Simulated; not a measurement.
**Single-point calculation, with input and output: C$_{2}$H$_{4}$BS (charge −1)**

System: C$_{2}$H$_{4}$BS, charge −1.
Method: RKS PBE-D4/def2-TZVPPD.

The geometry is a minimum found at another level. The geometry comes from this level: PBE0-D4/def2-TZVPD.

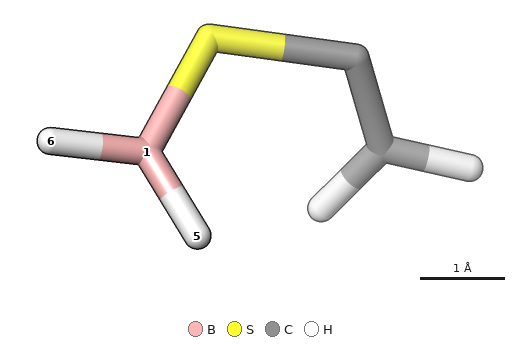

*The input geometry (stick view, seen at an oblique angle; atoms are numbered from 1 in the order of the input).*

**The input**
```yaml
crystal:
  periodic: [false, false, false]
  atoms:
    - {symbol: B, position_ang: [-0.331549, 1.461673, 0.782248]}
    - {symbol: S, position_ang: [0.941709, 1.043158, -0.336203]}
    - {symbol: C, position_ang: [1.244569, -0.714759, -0.398733]}
    - {symbol: C, position_ang: [0.174860, -1.454568, -0.720417]}
    - {symbol: H, position_ang: [-0.956463, 0.628097, 1.378849]}
    - {symbol: H, position_ang: [-0.504251, 2.635983, 0.996664]}
    - {symbol: H, position_ang: [0.261138, -2.542730, -0.769688]}
    - {symbol: H, position_ang: [-0.829993, -1.056843, -0.932729]}
basis:
  gaussian: {orbitals: "def2-TZVPPD.json"}
total_charge: -1
hamiltonian: {xc: pbe, dispersion: d4}
```

Run as:
```bash
dft run in.yaml --threads 2 --pin off --events-out ev --progress --plain --max-ram 4352MiB
```

**Output**
```
Functional definition: PBE
  name "PBE"
  cite "Perdew, Burke & Ernzerhof, Phys. Rev. Lett. 77, 3865 (1996) doi:10.1103/PhysRevLett.77.3865"
  parent pbe
  parameter kappa = 0.804
  parameter beta = 0.06672455060314922
  exchange = pbe_x(kappa = kappa, mu = beta*pi^2/3)
  correlation = pbe_c(beta = beta)
1067 factors; their error is unknown
mean field evaluation 1: about -13633.6497 eV, gradient 5.7e1 eV
mean field evaluation 2: about -13593.4784 eV, gradient 1.2e2 eV
mean field evaluation 4: about -13639.0354 eV, gradient 3.4e1 eV
mean field evaluation 8: about -13642.6107 eV, gradient 2.2e-1 eV
mean field evaluation 16: about -13642.5809 eV, gradient 3.1e-3 eV
mean field -13642.58093648 eV, -501.3556021420 hartree, gradient 4.5e-5 eV, S^2 0.000000; 0 other end points of the search recorded, 0 dependent functions left out
reference -13642.58099418 eV, -501.3556042627 hartree; 19, 19 occupied and 211, 211 virtual orbitals, 1067 factors
Total energy: -13642.77131703 eV, -501.3625984983 hartree
```

**Results in brief**

- outcome: converged
- total energy: −13642.7713 eV
- mean-field energy: −13642.5810 eV
- dispersion energy: −0.1903 eV
- SCF solution under orbital rotations: stable
- hardware: 2 threads of Arm Neoverse N1, 23 GiB of memory available, shared host
- wall time: 5 s (CPU time 9.6 s)
- peak memory: 0.26 GiB
